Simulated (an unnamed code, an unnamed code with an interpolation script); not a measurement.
## G0W0 band structure of ThGeO4 (I4_1/amd)

Wanted: quasiparticle gap and band widths of ThGeO4 (I4_1/amd) over the whole zone.

Method: LDA, Wannier functions and G0W0, plane waves, PAW, in the unnamed code.

### 1. Set-up

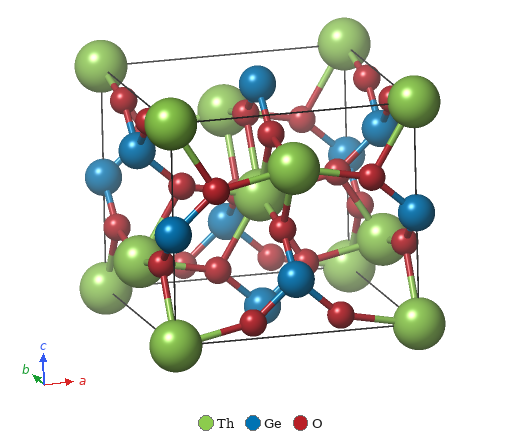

The starting structure, seen slightly off an axis (thorium green, germanium blue, oxygen red). This picture shows the conventional cell, with its axes. Some periodic images of atoms are drawn too.

The cell and positions come from the Crystallography Open Database and are kept as given unless a step says otherwise. Spin-orbit coupling is left out unless a step names it.

### 2. LDA bands

The cheap functional maps the bands first; the places of the edges decide which points the dearer methods must see.

This step: DFT, LDA, plane waves, PAW; PAW set soft_1.

Input file input.yaml:

```yaml
crystal:
  lattice:
    - [-3.615, 3.615, 3.2695]
    - [3.615, -3.615, 3.2695]
    - [3.615, 3.615, -3.2695]
  atoms:
    - { symbol: Th, position: [0.0, 0.0, 0.0] }
    - { symbol: Th, position: [0.75, 0.25, 0.5] }
    - { symbol: Ge, position: [0.5, 0.5, 0.0] }
    - { symbol: Ge, position: [0.25, 0.75, 0.5] }
    - { symbol: O, position: [0.5017, 0.3214, 0.1803] }
    - { symbol: O, position: [0.0714, 0.3911, 0.3197] }
    - { symbol: O, position: [0.1411, 0.3214, 0.8197] }
    - { symbol: O, position: [0.0714, 0.7517, 0.6803] }
    - { symbol: O, position: [0.2483, 0.9286, 0.3197] }
    - { symbol: O, position: [0.6786, 0.4983, 0.8197] }
    - { symbol: O, position: [0.6089, 0.9286, 0.6803] }
    - { symbol: O, position: [0.6786, 0.8589, 0.1803] }
kpoints:
  mp_grid: { grid: [4, 4, 4] }
  band_path:
    path:
      - [[0.0, 0.0, 0.0], [0.0, 0.0, 0.5], [-0.5, 0.5, 0.5], [0.0, 0.0, 0.0], [0.4544966, 0.4544966, -0.4544966]]
      - [[-0.4544966, 0.5455034, 0.4544966], [-0.5, 0.5, 0.5]]
      - [[0.0, 0.0, 0.5], [0.25, 0.25, 0.25], [0.0, 0.5, 0.0], [0.0, 0.0, 0.0]]
    npoints: 10
hamiltonian:
  xc: lda
  pseudopotentials: { kind: paw, paw: { folder: soft_1 }, xc_functional: pbe }
scf:
  occupations: { method: fermi_dirac, width: 0.02 }
  n_extra_bands: 90
output:
  eigenvalues: true
  fatbands: true
  write_density: true
  write_potential: true
  elf: true
  volumetric_format: npy
```

The run is started by

```console
> dft run input.yaml --threads 8 --pin off --max-ram 18432MiB --backend cpu --events-out ev --progress --plain --runs-dir out
```

Numbers of over 12 decimals in the logs are rounded to 6 here.

The program printed:

```text
Th: projections on atomic orbitals take those of the free atom [Xe 4f14 5d10] 5f0 6s2 6p6 6d2 7s2, of charge +0.00 (hamiltonian.pseudopotentials.projection_atoms); the dataset's partial waves leave at most 9.7e-5 of an orbital's norm unspanned inside its sphere
scf.n_extra_bands = 90 over 50 filled bands (N_el = 100.0): the run solves 140 bands
Engine: dft, x86_64-unknown-linux-gnu
Pseudopotentials: kind: paw
Pseudopotential: Th, paw, valence charge 12, recommended cutoff 420 eV (normal), soft_1/Th.paw
Pseudopotential: Ge, paw, valence charge 14, recommended cutoff 420 eV (normal), soft_1/Ge.paw
Pseudopotential: O, paw, valence charge 6, recommended cutoff 420 eV (normal), soft_1/O.paw
Functional definition: SPW92
  exchange = slater_x
  correlation = pw_c
Crystal: 12 atoms, lattice volume = 170.906 Å³
Basis set: ecut = 420 eV, 3291 PW (Γ)
Bands: 140, of which v1, the nominal top of the filled ones, is band 50 counted from 1 (49 counted from 0)
Symmetry: 16 space group operations
Space group: I41/amd (ITA 141), of the structure as read, at distance tolerance 5.5e-5 Å
k-points: 13 of 64
Non-local potential: Th, projectors of the file, l = 0: 3, l = 1: 2, l = 2: 2, l = 3: 3
Non-local potential: Ge, projectors of the file, l = 0: 2, l = 1: 2, l = 2: 3, l = 3: 1
Non-local potential: O, projectors of the file, l = 0: 2, l = 1: 2, l = 2: 1
PAW form: soft (Blöchl's): semilocal exchange-correlation on the pseudo side does not see the compensation charge
PAW frozen core: Th, regenerated for the run's functional, and the local potential with it (the file was generated under x = pbe(κ = 0.804, μ = 0.219515), c = pbe(β = 0.066725))
PAW frozen core: Ge, regenerated for the run's functional, and the local potential with it (the file was generated under x = pbe(κ = 0.804, μ = 0.219515), c = pbe(β = 0.066725))
PAW frozen core: O, regenerated for the run's functional, and the local potential with it (the file was generated under x = pbe(κ = 0.804, μ = 0.219515), c = pbe(β = 0.066725))
PAW one-centre angular grid: Th, 590 points (default); XC on 64 Gauss nodes
PAW one-centre angular grid: Ge, 590 points (default); XC on 64 Gauss nodes
PAW one-centre angular grid: O, 110 points (default); XC on 64 Gauss nodes
Initial density: superposition of atomic densities (chi_scale 0.1, normalization cell, long waves kept (reshape's long-wave potential 0.01 eV rms))
Initial wavefunctions: pseudopotential atomic-orbital guess
Functional: x = slater, c = lda
SCF iter   1: F=—  HF=-38643.851468 eV  |F-HF|=—  |Δ(HF+E_count)|=         —  Δρ=6.45e-2  dr2=9.34e0  ethr=3.10e-3  ⟨swp⟩=6.0  Hψ=8843  notcnv=0  defer=471
preconditioner: auto → Resta (q_TF=auto, 2.495 Å⁻¹)  ε∞=2.0  [insulator: Δε(μ)=3.812 eV  Ē_g=28.121 eV  σ=0.020 eV  W_gap=1.00  n_scr=46 (ndim 8)  ℏωp=27.8 eV  f_vac=0.000  D(μ)=0.00/eV (n_scr^D=0)  ε∞_Penn≈2.0]
SCF iter   2: F=—  HF=-38641.766731 eV  |F-HF|=—  |Δ(HF+E_count)|=    2.08e0  Δρ=3.32e-2  dr2=2.40e0  ethr=3.10e-3  ⟨swp⟩=2.0  Hψ=2164  notcnv=0  defer=1086
SCF iter   3: F=—  HF=-38641.067697 eV  |F-HF|=—  |Δ(HF+E_count)|=   6.99e-1  Δρ=4.31e-3  dr2=3.47e-2  ethr=2.40e-3  ⟨swp⟩=3.1  Hψ=1965  notcnv=0  defer=1095
SCF iter   4: F=—  HF=-38641.054858 eV  |F-HF|=—  |Δ(HF+E_count)|=   1.28e-2  Δρ=1.84e-3  dr2=4.10e-3  ethr=3.47e-5  ⟨swp⟩=2.5  Hψ=2189  notcnv=0  defer=1090
SCF iter   5: F=—  HF=-38641.052203 eV  |F-HF|=—  |Δ(HF+E_count)|=   2.65e-3  Δρ=4.81e-4  dr2=4.07e-4  ethr=4.10e-6  ⟨swp⟩=2.0  Hψ=1537  notcnv=0  defer=1090
SCF iter   6: F=—  HF=-38641.052196 eV  |F-HF|=—  |Δ(HF+E_count)|=   6.61e-6  Δρ=1.25e-4  dr2=2.48e-5  ethr=4.07e-7  ⟨swp⟩=2.1  Hψ=1304  notcnv=0  defer=1090
SCF iter   7: F=—  HF=-38641.052318 eV  |F-HF|=—  |Δ(HF+E_count)|=   1.22e-4  Δρ=1.59e-5  dr2=5.39e-7  ethr=2.48e-8  ⟨swp⟩=1.9  Hψ=1291  notcnv=0  defer=1090
SCF iter   8: F=-38641.052318 eV  HF=-38641.052318 eV  |F-HF|=1.11e-8  |Δ(HF+E_count)|=   6.09e-8  Δρ=3.50e-6  dr2=1.49e-8  ethr=1.00e-10  ⟨swp⟩=13.4  Hψ=13444  notcnv=0
SCF 1 converged in 8 iterations: F = -38641.052318 eV  dr2 = 1.49e-8
[...]
NSCF: frozen V_eff on 83 k-points
SCF converged after 8 iterations
Free energy (F): -38641.052318 eV
Harris-Foulkes:  -38641.052318 eV  (|F-HF|=1.11e-8)
Internal energy: -38641.052318 eV  (E = F + TS)
E sigma→0 (E₀):  -38641.052318 eV
Fermi energy:    9.440416 eV
--- Per-component energies (eV) ---
  E_band       = -414.487603
  E_kinetic    = 1977.389957
  E_local      = -8727.955067  (includes V_loc(G=0)·N_el)
  E_nonlocal   = 1196.681079
  E_hartree    = 3713.258460
  E_xc         = -1890.806642
  E_vxc        = -1213.953953  (∫ρ·V_xc dr)
  E_paw        = -28076.604721  (= ΣΔE_a)
  E_vpaw       = -1073.168312  (= ΣTr[D̂ρ^β])
  E_aug_tail   = 0.006305  (compensation charges beyond the density's cutoff)
  E_ewald      = -6838.095281
  E_core_change = 5.073592  (= ΣΔE_core)
  E_smearing   = -0.000000  (= −TS)
  E_closure    = 0.000000  (closes the sum)
  Σ components = -38641.052318   (vs F -38641.052318, Δ=0.00e0)
--- Band table (eV; the first three rows and the last of 13) ---
  k-point 0: bands = [... 46 lower, 7.0146, 7.2200, 7.3005, 7.3005, 11.3870, 12.8108, 12.8426, 13.0162, ... 86 higher]
  k-point 1: bands = [... 46 lower, 6.9042, 6.9248, 6.9473, 7.0800, 11.8443, 12.8691, 12.8977, 12.9992, ... 86 higher]
  k-point 2: bands = [... 46 lower, 6.6972, 6.6972, 6.8323, 6.8323, 12.5501, 12.5501, 12.9852, 12.9852, ... 86 higher]
  k-point 12: bands = [... 46 lower, 6.5633, 6.5633, 7.4598, 7.4598, 12.6009, 12.6009, 12.7353, 12.7353, ... 86 higher]
```

The job ended after 10 s (8 threads of INTEL XEON PLATINUM 8581C at 2.10GHz (Emerald Rapids), shared host; peak memory 1.8 GiB; 79 s of CPU time).

This step gave:

* filled bands: 50
* gap: 3.927 eV
* valence top at: M
* conduction bottom at: Γ
* least direct gap: 4.087 eV

The gap is indirect, with the least direct gap 0.16 eV higher.

The electronic bands at the labelled points (eV, zero at the top of the highest nominally filled band):

```csv
point,band 47,band 48,band 49,band 50,band 51,band 52,band 53,band 54
Γ,-0.45,-0.24,-0.16,-0.16,3.93,5.35,5.38,5.56
X,-0.76,-0.76,-0.63,-0.63,5.09,5.09,5.53,5.53
M,-0.90,-0.90,0.00,0.00,5.14,5.14,5.28,5.28
Γ,-0.45,-0.24,-0.16,-0.16,3.93,5.35,5.38,5.56
Z,-0.94,-0.86,0.00,0.00,4.94,5.29,5.29,5.32
jump to Z0,-0.94,-0.86,0.00,0.00,4.94,5.29,5.29,5.32
M,-0.90,-0.90,0.00,0.00,5.14,5.14,5.28,5.28
jump to X,-0.76,-0.76,-0.63,-0.63,5.09,5.09,5.53,5.53
P,-0.89,-0.89,-0.38,-0.38,5.08,5.08,5.53,5.53
N,-0.70,-0.67,-0.39,-0.04,4.86,5.16,5.45,5.58
Γ,-0.45,-0.24,-0.16,-0.16,3.93,5.35,5.38,5.56
```

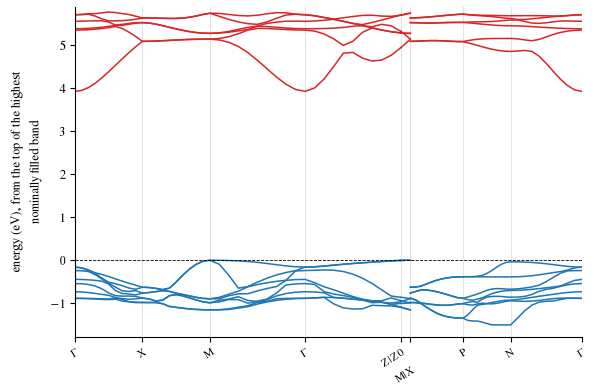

Electronic bands along the path; lines of filled and empty bands in two colours.

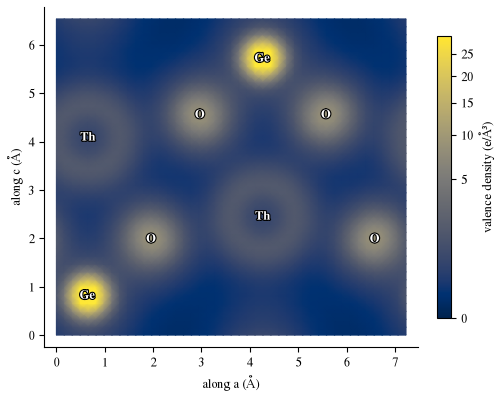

Valence density in the ac plane of the conventional cell at fractional y = 0.000, with atoms of Th and Ge and O within 0.2 Å of it. It is the smooth field of the valence electrons, not physical close to the nuclei. The map starts off the cell's origin, so that atoms lie inside it. The colour scale is stretched toward low values.

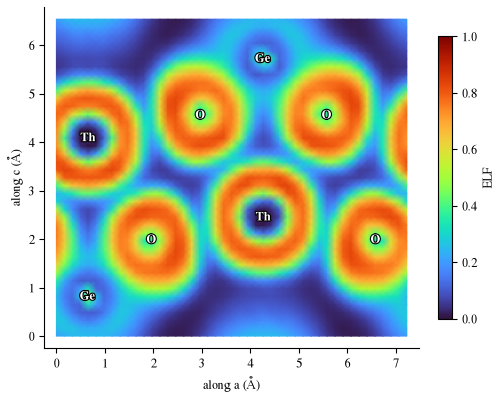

ELF in the ac plane of the conventional cell at fractional y = 0.000, with atoms of Th and Ge and O within 0.2 Å of it. It is the smooth field of the valence electrons, not physical close to the nuclei. The map starts off the cell's origin, so that atoms lie inside it.

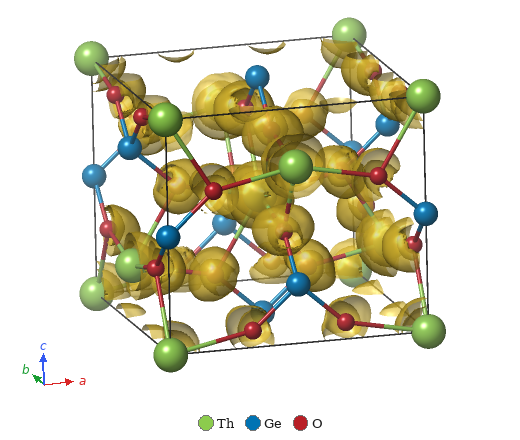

Surface of ELF = 0.77.

### 3. Wannier functions (O:2p Th:5f) on 8×8×8

Localised functions give a small Hamiltonian that interpolates between mesh points at no cost.

This step: maximally localised Wannier functions, LDA, plane waves, PAW; PAW set soft_1.

input.yaml, the sections that differ from step 2:

```yaml
kpoints:
  mp_grid: { grid: [4, 4, 4] }
scf:
  occupations: { method: fixed }
  n_extra_bands: 90
output:
  wannier:
    kmesh: [8, 8, 8]
    projections: [{ species: O, l: p, shell: 2 }, { species: Th, l: f, shell: 5 }]
    minimise: true
    write_hr: true
    seedname: w
    conv_tol: 1.0e-06
    max_iter: 20000
    stability_check: false
    disentanglement:
      window: [2.39, 15.23]
      frozen_window: [2.39, 11.89]
      conv_tol: 1.0e-08
# crystal, hamiltonian: as in step 2
```

The program printed:

```text
[...]
Crystal: 12 atoms, lattice volume = 170.906 Å³
Basis set: ecut = 420 eV, 3291 PW (Γ)
Bands: 140, of which v1, the nominal top of the filled ones, is band 50 counted from 1 (49 counted from 0)
Symmetry: 16 space group operations
[...]
k-points: 13 of 64
[...]
SCF iter   1: F=—  HF=-38643.851467 eV  |F-HF|=—  |Δ(HF+E_count)|=         —  Δρ=6.45e-2  dr2=9.34e0  ethr=3.10e-3  ⟨swp⟩=4.0  Hψ=6242  notcnv=0  defer=1093
[...]
SCF iter   9: F=-38641.052318 eV  HF=-38641.052318 eV  |F-HF|=1.86e-9  |Δ(HF+E_count)|=   6.48e-8  Δρ=2.10e-6  dr2=5.96e-9  ethr=1.00e-10  ⟨swp⟩=14.1  Hψ=14817  notcnv=0
SCF 1 converged in 9 iterations: F = -38641.052318 eV  dr2 = 5.96e-9
[...]
NSCF: frozen V_eff on 63 k-points
the Wannier pass solved 63 of the 512 points of its mesh, and has the states at the others by symmetry: states obtained by the crystal's operations at points that were solved too leave a residual of 7.52e-13 eV (read by the count's bands and the next), within 6.67e-6 eV
SCF converged after 9 iterations
Free energy (F): -38641.052318 eV
[...]
Internal energy: -38641.052318 eV  (E = F + TS)
E sigma→0 (E₀):  -38641.052318 eV
Fermi energy:    7.459843 eV
[...]
--- Band table (eV; the first three rows and the last of 13) ---
  k-point 0: bands = [... 46 lower, 7.0146, 7.2200, 7.3005, 7.3005, 11.3870, 12.8108, 12.8427, 13.0162, ... 86 higher]
  k-point 1: bands = [... 46 lower, 6.9042, 6.9248, 6.9473, 7.0800, 11.8443, 12.8691, 12.8977, 12.9992, ... 86 higher]
  k-point 2: bands = [... 46 lower, 6.6972, 6.6972, 6.8323, 6.8323, 12.5501, 12.5501, 12.9852, 12.9852, ... 86 higher]
  k-point 12: bands = [... 46 lower, 6.5633, 6.5633, 7.4598, 7.4598, 12.6009, 12.6009, 12.7354, 12.7354, ... 86 higher]
Wannier search: line search 1 of at most 20000: gauge-dependent spread (as the search counts it) 8.1118404 Å², largest recent change 1.6e0 Å² against conv_tol 1.0e-6 Å², 0 stops escaped
[...]
```

Elapsed: 1.8 min, on 8 threads; peak memory 5.7 GiB; 9 min of CPU time.

Numbers from this step:

| Item | Value |
| --- | --- |
| gauge-invariant spread | 58.81 Å² |
| diagonal spread | 0.02112 Å² |
| off-diagonal spread | 5.531 Å² |
| total spread | 64.36 Å² |
| least projectability | 0.06706 |
| localisation steps | 1760 |
| disentanglement steps | 127 |
| r.m.s. interpolation error | 1.07e-4 eV |
| r.m.s. error near the gap | 1.12e-4 eV |

Near the gap the model misses directly solved bands by 0.1 meV r.m.s. and by 2 meV at most in the window tested. This tests the starting bands, not the corrections carried with them.

Wannier functions, by row:

```csv
function,x (Å),y (Å),z (Å),spread (Å²),nearest atom,distance (Å)
1,0,1.265,2.005,1.391,O5,0.104
2,0,1.283,2.12,0.995,O5,0.028
3,0,1.024,2.419,3.359,O5,0.423
4,2.35,0,0.371,1.391,O6,0.104
5,2.591,0,0.784,3.359,O6,0.423
6,2.332,0,0.486,0.995,O6,0.028
7,3.615,2.35,-1.264,1.391,O7,0.104
8,3.615,2.332,-1.149,0.995,O7,0.028
9,3.615,2.591,-0.85,3.359,O7,0.423
10,4.88,0,0.371,1.391,O8,0.104
11,4.639,0,0.784,3.359,O8,0.423
12,4.898,0,0.486,0.995,O8,0.028
13,3.615,-1.265,2.899,1.391,O9,0.104
14,3.615,-1.283,2.784,0.995,O9,0.028
15,3.615,-1.024,2.485,3.359,O9,0.423
16,2.35,3.615,1.264,1.391,O10,0.104
17,2.591,3.615,0.85,3.359,O10,0.423
18,2.332,3.615,1.149,0.995,O10,0.028
19,3.615,1.265,2.899,1.391,O11,0.104
20,3.615,1.283,2.784,0.995,O11,0.028
21,3.615,1.024,2.485,3.359,O11,0.423
22,1.265,0,4.534,1.391,O12,0.104
23,1.024,0,4.12,3.359,O12,0.423
24,1.283,0,4.419,0.995,O12,0.028
25,0,0,0,1.402,Th1,0
26,0,0,0.27,1.366,Th1,0.27
27,0,0,-0.27,1.366,Th1,0.27
28,0,0,0,1.273,Th1,0
29,0,0,0,1.041,Th1,0
30,0,0,-0.007,1.377,Th1,0.007
31,0,0,0.007,1.377,Th1,0.007
32,0,3.615,1.635,1.402,Th2,0
33,0,3.615,1.365,1.366,Th2,0.27
34,0,3.615,1.905,1.366,Th2,0.27
35,0,3.615,1.635,1.273,Th2,0
36,0,3.615,1.635,1.041,Th2,0
37,0,3.615,1.642,1.377,Th2,0.007
38,0,3.615,1.627,1.377,Th2,0.007
```

Frozen up to 4.43 eV; above it the model need not follow the bands. Electronic bands along the path, in eV, zero at the valence-band top:

```csv
point,band 47,band 48,band 49,band 50,band 51,band 52,band 53,band 54
Γ,-0.45,-0.24,-0.16,-0.16,3.93,5.35,5.38,5.56
X,-0.76,-0.76,-0.63,-0.63,5.11,5.11,5.53,5.53
M,-0.90,-0.90,0.00,0.00,5.14,5.14,5.29,5.29
Γ,-0.45,-0.24,-0.16,-0.16,3.93,5.35,5.38,5.56
Z,-0.94,-0.86,0.00,0.00,4.94,5.29,5.29,5.32
jump to Z0,-0.94,-0.86,0.00,0.00,4.94,5.29,5.29,5.32
M,-0.90,-0.90,0.00,0.00,5.14,5.14,5.29,5.29
jump to X,-0.76,-0.76,-0.63,-0.63,5.11,5.11,5.53,5.53
P,-0.89,-0.89,-0.38,-0.38,5.11,5.11,5.54,5.54
N,-0.70,-0.67,-0.39,-0.04,4.86,5.16,5.47,5.61
Γ,-0.45,-0.24,-0.16,-0.16,3.93,5.35,5.38,5.56
```

The same for Kohn-Sham, solved directly:

(Unchanged from step 2.)

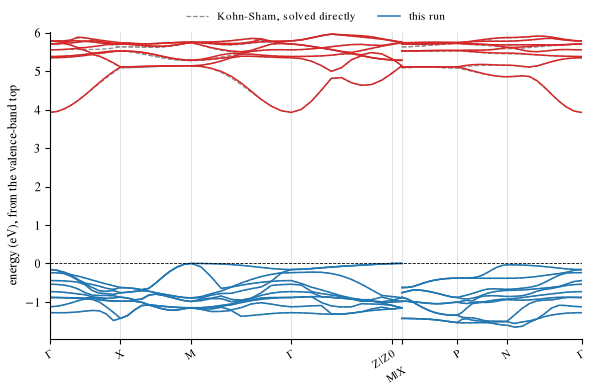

Electronic bands along the path; lines of filled and empty bands in two colours; dashed: Kohn-Sham, solved directly.

(Part 1 of 2 ends here.)

[Paths, hosts, dates, memory and timing lines, banners, echoed tables and standing remarks are left out of the program output.]

[Logs are printed without paths, hosts, clocks, repeated set-up lines and the standing remarks that a program may print on its own settings, such as how far it seeks lower states.]

[Runs of the session that timed out or met a known fault of the program may be left out.]

[Hosts, paths, dates, database ids (printed as entryN), source tags and the programs' standing remarks are cut or masked in the printed files.]
